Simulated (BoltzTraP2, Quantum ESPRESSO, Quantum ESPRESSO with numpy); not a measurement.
**What limits the mobility in MgS**

Estimate the carrier mobilities of MgS from masses, dielectric constants, phonons and deformation potentials. The cell was relaxed beforehand at this level; its volume lies 0.9 % under that of the starting entry.

Main program and level: Quantum ESPRESSO 7.5; DFT PBEsol, scalar-relativistic, plane waves, GBRV ultrasoft pseudopotentials.

## (1) Starting point

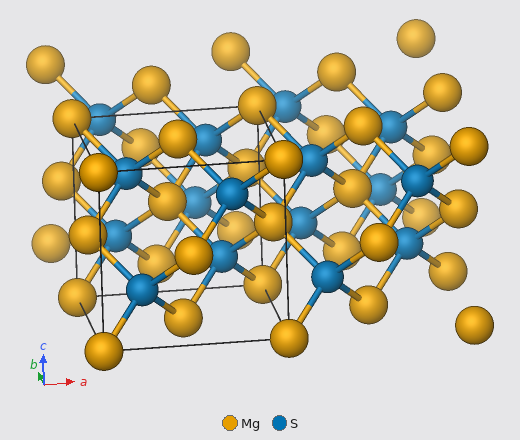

The cell as given, slightly off an axis (magnesium orange, sulfur blue). 2×2×1 cells are drawn. This picture shows the conventional cell, with its axes. Bonds to atoms that aren't drawn are left out. Some periodic images of atoms are drawn too.

## (2) Ground state

The self-consistent density of the unstrained cell, on which its band runs build.

File scf.in:

```
&control
   calculation = 'scf'
   prefix = 'x'
   outdir = './tmp'
   pseudo_dir = './pseudo'
   tprnfor = .true.
   tstress = .true.
/
&system
   ibrav = 0
   nat = 2
   ntyp = 2
   ecutwfc = 45.0
   ecutrho = 270.0
   occupations = 'fixed'
   nbnd = 10
/
&electrons
   conv_thr = 1.0d-12
   mixing_beta = 0.7
   electron_maxstep = 100
/
ATOMIC_SPECIES
 Mg     24.3050  Mg.upf
 S      32.0600  S.upf
CELL_PARAMETERS angstrom
     0.000000000    2.824188178    2.824188178
     2.824188178    0.000000000    2.824188178
     2.824188178    2.824188178    0.000000000
ATOMIC_POSITIONS crystal
 Mg     0.000000000   0.000000000   0.000000000
 S      0.750000000   0.750000000   0.750000000
K_POINTS automatic
 6 6 6 0 0 0
```

Run with:

```sh
$ OMP_NUM_THREADS=1 mpirun -n 4 pw.x -nk 4 -in scf.in > scf.out
```

What it wrote:

```text
Program PWSCF v.7.5

     This program is part of the open-source Quantum ESPRESSO suite
     for quantum simulation of materials; please cite
         "P. Giannozzi et al., J. Phys.:Condens. Matter 21 395502 (2009);
         "P. Giannozzi et al., J. Phys.:Condens. Matter 29 465901 (2017);
         "P. Giannozzi et al., J. Chem. Phys. 152 154105 (2020);
     in publications or presentations arising from this work. More details at

     Message from routine setup:
[...]
Total force =     0.000000     Total SCF correction =     0.000000

     Computing stress (Cartesian axis) and pressure

          total   stress  (Ry/bohr**3)                   (kbar)     P=        0.02
   0.00000017   0.00000000  -0.00000000            0.02        0.00       -0.00
  -0.00000000   0.00000017   0.00000000           -0.00        0.02        0.00
   0.00000000   0.00000000   0.00000017            0.00        0.00        0.02

     Writing all to output data dir ./tmp/x.save/ :
     XML data file, charge density, pseudopotentials, collected wavefunctions

   JOB DONE.
[key lines of the parts left out:]
!    total energy              =    -149.33469883 Ry
convergence has been achieved in  11 iterations
```

Elapsed: 3.2 s, on 4 MPI ranks of Arm Neoverse V2, shared host; peak memory 0.08 GiB; 12 s of CPU time.

Numbers from this step:

| Item | Value |
| --- | --- |
| free energy | -2031.8021 eV |
| energy per atom | -1015.9010 eV |
| volume per atom | 22.53 Å³ |
| pressure | 0.002 GPa |
| gap on the ground-state mesh | 3.329 eV |

At this level the gap is 3.33 eV on the k-mesh of the self-consistent run, which can miss the band edges.

## (3) Effective masses

Central differences along 13 directions give the curvature at each extremum. Two step lengths are used, which the caption names.

File bands.in:

```
&control
  verbosity = 'high'
   calculation = 'bands'
   prefix = 'x'
   outdir = './tmp'
   pseudo_dir = './pseudo'
/
&system
  nbnd = 16
   ibrav = 0
   nat = 2
   ntyp = 2
   ecutwfc = 45.0
   ecutrho = 270.0
   occupations = 'fixed'
/
&electrons
  diago_full_acc = .true.
  diago_thr_init = 1.0d-9
   conv_thr = 1.0d-12
   mixing_beta = 0.7
   electron_maxstep = 100
/
ATOMIC_SPECIES
 Mg     24.3050  Mg.upf
 S      32.0600  S.upf
CELL_PARAMETERS angstrom
     0.000000000    2.824188178    2.824188178
     2.824188178    0.000000000    2.824188178
     2.824188178    2.824188178    0.000000000
ATOMIC_POSITIONS crystal
 Mg     0.000000000   0.000000000   0.000000000
 S      0.750000000   0.750000000   0.750000000
K_POINTS crystal
 159
   0.000000000  0.000000000  0.000000000 1
   0.000000000  0.003595868  0.003595868 1
   0.003595868  0.000000000  0.003595868 1
   0.003595868  0.003595868  0.000000000 1
   0.002542663  0.002542663  0.005085325 1
  -0.002542663  0.002542663  0.000000000 1
   0.002542663  0.005085325  0.002542663 1
  -0.002542663  0.000000000  0.002542663 1
      [... 151 more points cut here ...]
```

Run with:

```sh
$ OMP_NUM_THREADS=1 mpirun -n 4 pw.x -nk 4 -in bands.in > bands.out
```

What it wrote:

```text
[banner, memory and clock lines left out]
Program PWSCF v.7.5

     Atomic positions and unit cell read from directory:
     ./tmp/x.save/

     Message from routine setup:
     using ibrav=0 with symmetry is DISCOURAGED, use correct ibrav instead

     G-vector sticks info

     bravais-lattice index     =            0
     lattice parameter (alat)  =       7.5476  a.u.
     unit-cell volume          =     304.0237 (a.u.)^3
     number of atoms/cell      =            2
     number of atomic types    =            2
     number of electrons       =        16.00
[...]
k = 0.0051-0.0000 0.0000 (  1471 PWs)   bands (ev):

   -70.4134 -37.3775 -37.3775 -37.3775  -8.2873   3.0034   3.0040   3.0040
[...]
k =-0.0000 0.0051 0.0000 (  1471 PWs)   bands (ev):

[...]
k = 0.0000-0.0000 0.0051 (  1471 PWs)   bands (ev):

[...]
[... levels at further points cut ...]
          k = 0.0110-0.0110-0.0110 (  1471 PWs)   bands (ev):

   -70.4134 -37.3775 -37.3775 -37.3775  -8.2859   2.9904   3.0033   3.0033
     6.3465  10.8618  10.8693  10.8693  13.7149  13.7149  16.6156  16.8074

     XML data file, pseudopotentials, collected wavefunctions
```

Run time: 15 s. Hardware: 4 MPI ranks; peak memory 0.08 GiB; 60 s of CPU time.

Numbers from this step:

```yaml
gap: 3.329 eV
least_direct_gap_at_the_extrema: 3.329 eV
```

Principal masses from central differences at 0.008 and 0.03 1/Å; none where several bands meet, where no mass tensor could be fitted or where the gap at the point is too small for a parabola; 0.04 and 0.08 1/Å away from Γ, where the plane-wave count jumps with k. Band extrema:

```csv
band,point,k1,k2,k3,valleys in the zone,degeneracy,E - E_VBM (eV),direct gap there (eV),m1 (m_e),m2 (m_e),m3 (m_e),DOS mass of one valley (m_e),conductivity mass (m_e),non-parabolicity (1/eV)
conduction,Γ,0,0,0,1,1,3.329,3.329,0.25,0.25,0.25,0.25,0.25,-
conduction,X,0,0.5,0.5,3,1,3.704,4.758,0.383,0.383,0.6,0.445,0.435,-
valence,Γ,0,0,0,1,3,0,3.329,-,-,-,-,-,-
```

The refined gap is 3.329 eV, within a few meV of the value on the ground-state mesh. The valence top is threefold here, which spin–orbit coupling would split.

## (4) Deformation potentials

Levels of different cells share no zero. Differences between bands need none; single edges are taken against the potential at the nuclei and a deep semicore band.

This step: DFT PBEsol, scalar-relativistic, plane waves, GBRV ultrasoft pseudopotentials (Quantum ESPRESSO with numpy post-processing).

This step gave:

```
bulk modulus                            : 58 GPa
conduction volume potential             : -1.833 eV, from the deepest semicore band
valence volume potential                : 3.029 eV, from the deepest semicore band
C11                                     : 70.8 GPa
C12                                     : 51.4 GPa
C44                                     : 28 GPa
shear deformation potential b           : -0.873 eV (Bir-Pikus, valence band at Γ)
shear deformation potential d           : -3.444 eV (Bir-Pikus, valence band at Γ)
Ξu of the X valleys                     : 2.265 eV, Herring-Vogt Xi_u of that conduction valley
effective acoustic potentials           : 1.83, 6.07 eV, electrons and holes, as the scattering model takes them: the volume part, with a shear part where a uniaxial potential or b and d were obtained; below cubic symmetry the r.m.s. over the strain directions that were run, each counted once
volume deformation potential of the gap : -4.862 eV, dE_gap/dlnV
pressure coefficient of the gap         : 83.8 meV/GPa
```

Central differences at +-0.01; hydro per unit volume strain; trig: xy = yz = xz; mean over a degenerate set; potential at the nuclei: smooth potential under a Gaussian of 0.2 Å, mean over atoms; neither reference gives absolute potentials. Deformation, by row:

```csv
strain,band,point,kx (Å⁻¹),ky (Å⁻¹),kz (Å⁻¹),"dE/d(strain), from the electrostatic potential at the nuclei (eV)",the same from the deepest semicore band (eV),lowest branch less the mean (eV),highest branch less the mean (eV)
hydro,conduction,Γ,0,0,0,-2.916,-1.833,-,-
hydro,conduction,X,-1.112,0,0,2.816,3.9,-,-
hydro,valence,Γ,0,0,0,1.945,3.029,0,0
zz,conduction,Γ,0,0,0,-2.917,-1.829,-,-
zz,conduction,X,-1.112,0,0,2.058,3.146,-,-
zz,conduction,X,0,0,-1.112,4.323,5.411,-,-
zz,valence,Γ,0,0,0,1.944,3.032,-1.745,0.873
trig,conduction,Γ,0,0,0,-0.07,-0.074,-,-
trig,conduction,X,-1.112,0,0,0.01,0.007,-,-
trig,valence,Γ,0,0,0,-0.002,-0.005,-11.93,5.966
```

One per cent more volume, by uniform scaling, moves the gap of 3.33 eV by -49 meV.

## (5) Zone-centre phonons and dielectric response

Polar scattering is set by the two dielectric constants and the longitudinal optical modes, which linear response at the zone centre gives.

This step: DFT PBEsol, scalar-relativistic, plane waves, GBRV ultrasoft pseudopotentials (Quantum ESPRESSO 7.5).

File ph.in:

```
phonons
&inputph
   prefix = 'x'
   outdir = './tmp'
   fildyn = 'g.dyn'
   tr2_ph = 1.0d-16
   epsil = .true.
/
0.000000000 0.000000000 0.000000000
```

scf.in is that of step 2.

Run with:

```sh
$ OMP_NUM_THREADS=1 mpirun -n 4 ph.x -nk 4 -in ph.in > ph.out
```

What it wrote:

```text
[banner, memory and clock lines left out]
Program PHONON v.7.5

     ./tmp/x.save/

     IMPORTANT: XC functional enforced from input :
     Exchange-correlation= PBESOL
                           (   1   4  10   8   0   0   0)
     Any further DFT definition will be discarded
     Please, verify this is what you really want

     G-vector sticks info

     Reading collected, re-writing distributed wavefunctions in ./tmp/

     Number and degeneracy of irreps per q-point
       N         xq(1)         xq(2)         xq(3)   N irreps
[...]
freq (    1) =      -0.724727 [THz] =     -24.174293 [cm-1]
     freq (    2) =      -0.724727 [THz] =     -24.174293 [cm-1]
     freq (    3) =      -0.724727 [THz] =     -24.174293 [cm-1]
     freq (    4) =       9.945150 [THz] =     331.734480 [cm-1]
     freq (    5) =       9.945150 [THz] =     331.734480 [cm-1]
     freq (    6) =       9.945150 [THz] =     331.734480 [cm-1]
 **************************************************************************

     Mode symmetry, T_d (-43m)  point group:

     freq (   1-   3) =        -24.2  [cm-1]   --> T_2  G_15 P_4   I+R
     freq (   4-   6) =        331.7  [cm-1]   --> T_2  G_15 P_4   I+R
```

Wall time 39 s (4 MPI ranks); peak memory 0.37 GiB.

This step gave:

```yaml
gamma_frequencies: -24.17, -24.17, -24.17, 331.7, 331.7, 331.7 cm⁻¹ (negative: imaginary), no sum rule, no LO-TO term
gamma_symmetry: T_2 G_15 P_4 I+R, T_2 G_15 P_4 I+R, T_2 G_15 P_4 I+R, T_2 G_15 P_4 I+R, T_2 G_15 P_4 I+R, T_2 G_15 P_4 I+R
```

ε∞:

```
4.21 0.00 0.00
0.00 4.21 0.00
0.00 0.00 4.21
```

Born charge (rows field, columns displacement), before the sum rule (e), principal values of the symmetric part by kind of site:

```
atom  atoms with these values    low  middle   high   mean
 Mg1                        1   1.89    1.89   1.89   1.89
  S2                        1  -1.91   -1.91  -1.91  -1.91
```

In full for S2:

```
-1.91  0.00  0.00
 0.00 -1.91  0.00
 0.00  0.00 -1.91
```

Normalised displacements of the dynamical-matrix file; no sum rule. The modes at Γ (shares of kinetic energy by element, %) (negative means imaginary):

```
mode  frequency (cm⁻¹)          symmetry  Mg %  S %
   1             -24.2  T_2 G_15 P_4 I+R    43   57
   2             -24.2  T_2 G_15 P_4 I+R    43   57
   3             -24.2  T_2 G_15 P_4 I+R    43   57
   4             331.7  T_2 G_15 P_4 I+R    57   43
   5             331.7  T_2 G_15 P_4 I+R    57   43
   6             331.7  T_2 G_15 P_4 I+R    57   43
```

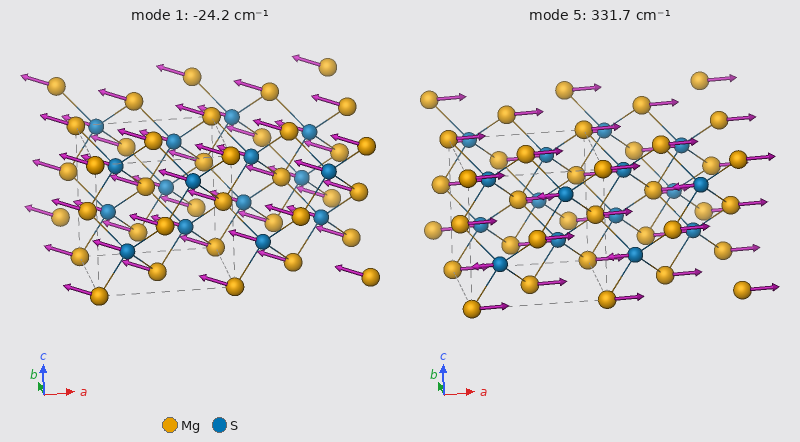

Displacement patterns of modes 1 and 5 at Γ; arrows are exaggerated. Bonds to atoms that aren't drawn are left out. 2×2×1 conventional cells are drawn. Some periodic images of atoms are drawn too.

## (6) dynmat.x

The dynamical matrix is diagonalised with the sum rule, and the modes' dipoles give the ionic part of the static constant.

File dynmat.in:

```
&input
   fildyn = 'g.dyn'
   asr = 'simple'
   fileig = 'dynmat.eig'
   lperm = .true.
/
```

Run with:

```sh
$ dynmat.x -in dynmat.in > dynmat.out
```

What it wrote:

```text
[banner, memory and clock lines left out]
Program DYNMAT v.7.5

     Reading Dynamical Matrix from file g.dyn
     ...Force constants read
     ...epsilon and Z* read
     A direction for q was not specified:TO-LO splitting will be absent

     Polarizability (A^3 units)
     multiply by 0.483094 for Clausius-Mossotti correction
        11.508057   -0.000000    0.000000
         0.000000   11.508057   -0.000000
         0.000000   -0.000000   11.508057

     IR activities are in (D/A)^2/amu units

# mode   [cm-1]    [THz]      IR
    1     -0.00   -0.0000    0.0000
    2     -0.00   -0.0000    0.0000
    3      0.00    0.0000    0.0000
    4    332.70    9.9740    6.0013
    5    332.70    9.9740    6.0013
    6    332.70    9.9740    6.0013

Electronic dielectric permittivity tensor (relative, adimensional)
[...]
... with zone-center polar mode contributions
[...]
-0.000000    6.776784    0.000000
        -0.000000    0.000000    6.776784
```

Wall time 0.47 s (1 thread); peak memory 0.37 GiB.

This step gave:

```yaml
frequencies: 0, 0, 0, 332.7, 332.7, 332.7 cm⁻¹
```

Unit eigenvectors of the mass-weighted matrix after the sum rule; no LO-TO term. The modes at Γ (shares of kinetic energy by element, %):

```csv
mode,frequency (cm⁻¹),symmetry,Mg %,S %
1,0.0,T_2 G_15 P_4 I+R,43,57
2,0.0,T_2 G_15 P_4 I+R,43,57
3,0.0,T_2 G_15 P_4 I+R,43,57
4,332.7,T_2 G_15 P_4 I+R,57,43
5,332.7,T_2 G_15 P_4 I+R,57,43
6,332.7,T_2 G_15 P_4 I+R,57,43
```

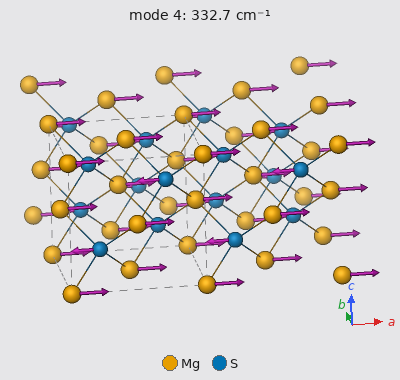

Displacement patterns of mode 4 at Γ; arrows are exaggerated. Bonds to atoms that aren't drawn are left out. 2×2×1 conventional cells are drawn. Some periodic images of atoms are drawn too.

Each mode apart, no LO-TO term. Infrared lines, with heights relative to the strongest:

```
position (cm⁻¹)  lines merged             label  IR intensity, relative
            333             3  T_2 G_15 P_4 I+R                     100
```

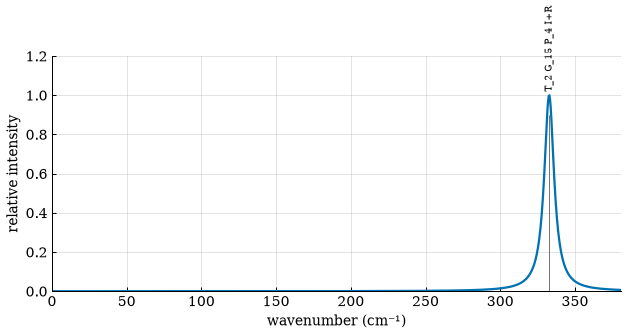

The infrared spectrum, broadened with Lorentzians of width 8 cm⁻¹; bars mark the lines.

ε₀ (ions relaxed, fixed cell):

```
6.78 0.00 0.00
0.00 6.78 0.00
0.00 0.00 6.78
```

## (7) Zone-centre modes with the field of longitudinal waves

File dynmat.in:

```
&input
   fildyn = 'g.dyn'
   asr = 'simple'
   fileig = 'dynmat.eig'
   q(1) = 1.0
   q(2) = 0.0
   q(3) = 0.0
/
```

Run with:

```sh
$ dynmat.x -in dynmat.in > dynmat.out
```

What it wrote:

```text
[banner, memory and clock lines left out]
Program DYNMAT v.7.5

     Reading Dynamical Matrix from file g.dyn
     ...Force constants read
     ...epsilon and Z* read

     Polarizability (A^3 units)
     multiply by 0.483094 for Clausius-Mossotti correction
        11.508057   -0.000000    0.000000
         0.000000   11.508057   -0.000000
         0.000000   -0.000000   11.508057

     IR activities are in (D/A)^2/amu units

# mode   [cm-1]    [THz]      IR
    1     -0.00   -0.0000    0.0000
    2     -0.00   -0.0000    0.0000
    3      0.00    0.0000    0.0000
    4    332.70    9.9740    6.0013
    5    332.70    9.9740    6.0013
    6    422.10   12.6544    6.0013
```

It took 0.47 s on 1 thread; peak memory 0.37 GiB.

This step gave:

* frequencies: 0, 0, 0, 332.7, 332.7, 422.1 cm⁻¹

## (8) Polaron and mobility models

The masses and dielectric data now enter closed formulas: Feynman's polaron for polar coupling, and, with the potentials and the stiffness, relaxation times for acoustic, polar and impurity scattering.

This step: DFT PBEsol, scalar-relativistic, plane waves, GBRV ultrasoft pseudopotentials (Quantum ESPRESSO with numpy post-processing).

Numbers from this step:

| Property | Result |
| --- | --- |
| electron hydrogenic level | 73.9 meV, effective-mass donor or acceptor, conductivity mass and static constant |
| electron bohr radius | 14.4 Å |
| Fröhlich estimate of the gap shift | -166.9 meV, zero-point, weak-coupling estimate |

Parabolic valleys; elastic rates added, polar scattering with in-scattering (Rode's ladder). Electrons at 300 K, model:

| n = N_ionised (cm^-3) | mobility (cm²/Vs) | \|S\| (uV/K) | conductivity (S/cm) | power factor (uW/cm K²) |
| --- | --- | --- | --- | --- |
| 1.00e15 | 372 | 858 | 0.0597 | 0.0439 |
| 1.00e16 | 352 | 662 | 0.564 | 0.247 |
| 1.00e17 | 280 | 474 | 4.48 | 1.01 |
| 1.00e18 | 176 | 295 | 28.2 | 2.46 |
| 1.00e19 | 121 | 136 | 194 | 3.61 |
| 1.00e20 | 99.3 | 42 | 1590 | 2.78 |

(Part 1 of 2 ends here.)

[Launcher and loader lines and one remark on files are left out of these logs.]

[Logs are printed without paths, hosts, clocks, repeated set-up lines and the standing remarks that a program may print on its own settings, such as how far it seeks lower states.]

[Hosts, paths, dates, database ids (printed as entryN), source tags and the programs' standing remarks are cut or masked in the printed files.]
